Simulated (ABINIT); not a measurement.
Related calculations, starting from BP (F-43m).

Symmetry: F-43m, No. 216, cubic system. The conventional cell has a = 4.538 Å, b = 4.538 Å, c = 4.538 Å, α = 90.00°, β = 90.00°, γ = 90.00°. Nearest to B lie 4 P at 1.97 Å. Nearest to P lie 4 B at 1.97 Å. Farther neighbours are not listed.

```xyz
2
Lattice="0.0000 2.2690 2.2690 2.2690 0.0000 2.2690 2.2690 2.2690 0.0000" Properties=species:S:1:pos:R:3 pbc="T T T"
B     0.0000    0.0000    0.0000
P     1.1345    1.1345    1.1345
```

The cell and positions come from the Crystallography Open Database and are kept as given unless a step says otherwise.

G0W0 on PBE (6×6×6 mesh, Godby-Needs plasmon pole), bands and screening cutoff raised together. Program: ABINIT 10.8.3.

```tsv
run	1000 / bands	G0W0 gap (eV)
597 bands, screening to 598.7 eV	1.675	2.099
412 bands, screening to 466.9 eV	2.427	2.095
183 bands, screening to 269.4 eV	5.464	2.078
121 bands, screening to 203.5 eV	8.264	2.059
78 bands, screening to 149.7 eV	12.82	2.022
```

Fit the values against 1000 / bands by a straight line and predict the withheld run, 279 bands, screening to 359.2 eV (1000 / bands = 3.584). How good is the prediction?

Least squares: the means are x = 6.13 and y = 2.071 eV; Σ(x − x̄)(y − ȳ) = -0.5717 and Σ(x − x̄)² = 83.32, so the slope is -0.006862.

G0W0: 2.113 −0.00686 x eV, with an r.m.s. residual of 0.002 eV. It predicts 2.088 eV; the run gave 2.088 eV, a miss of +0.000 eV, 0 % of the range of the series. The prediction is good.

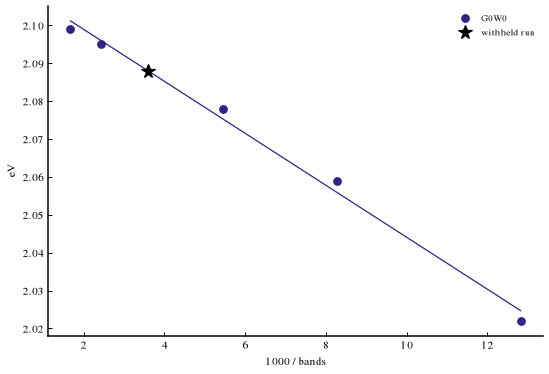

The fit and the withheld run.

The intercept estimates the gap at the basis limit on this mesh.

Limits: not at the basis limit.

Measured cost of this study's runs, whether or not they are used above (ABINIT, PBE, BP, 2 atoms, cutoff 34 Ha), all on 4 MPI ranks of Arm Neoverse V1, shared host:

| run | k-mesh | bands | screening cutoff | frequencies | wall time |
| --- | --- | --- | --- | --- | --- |
| SCF | 8×8×8 | – | – | – | 4.3 s |
| states at fixed density | 6×6×6 | 605 | – | – | 19 s |
| screening | 6×6×6 | 78 | 5.5 Ha | plasmon pole | 30 s |
| G0W0 self-energy | 6×6×6 | 78 | 5.5 Ha | plasmon pole | 8.3 s |
| screening | 6×6×6 | 121 | 7.5 Ha | plasmon pole | 54 s |
| G0W0 self-energy | 6×6×6 | 121 | 7.5 Ha | plasmon pole | 20 s |
| screening | 6×6×6 | 183 | 9.9 Ha | plasmon pole | 92 s |
| G0W0 self-energy | 6×6×6 | 183 | 9.9 Ha | plasmon pole | 57 s |
| screening | 6×6×6 | 279 | 13.2 Ha | plasmon pole | 3.1 min |
| G0W0 self-energy | 6×6×6 | 279 | 13.2 Ha | plasmon pole | 2.4 min |
| screening | 6×6×6 | 412 | 17.2 Ha | plasmon pole | 11 min |
| G0W0 self-energy | 6×6×6 | 412 | 17.2 Ha | plasmon pole | 9.3 min |
| screening | 6×6×6 | 597 | 22 Ha | plasmon pole | 27 min |
| G0W0 self-energy | 6×6×6 | 597 | 22 Ha | plasmon pole | 24 min |

Each time is that of one step. Some steps read the files of earlier runs, which need not all be listed here.

[Paths, hosts, dates, memory and timing lines, banners, echoed tables and standing remarks are left out of the program output.]

[Logs are printed without paths, hosts, clocks, repeated set-up lines and the standing remarks that a program may print on its own settings, such as how far it seeks lower states.]

[Runs of the session that timed out or met a known fault of the program may be left out.]

[Hosts, paths, dates, database ids (printed as entryN), source tags and the programs' standing remarks are cut or masked in the printed files.]

[G0W0 gaps are taken among the corrected bands and points alone; a level outside them can change the order at an edge.]

[Where the unnamed code stands beside ABINIT at settings called matched, ABINIT's density can come from a denser mesh and the files from another edition; pairs whose starting gaps differed by over 0.03 eV were left out, so agreement reads better than it is.]
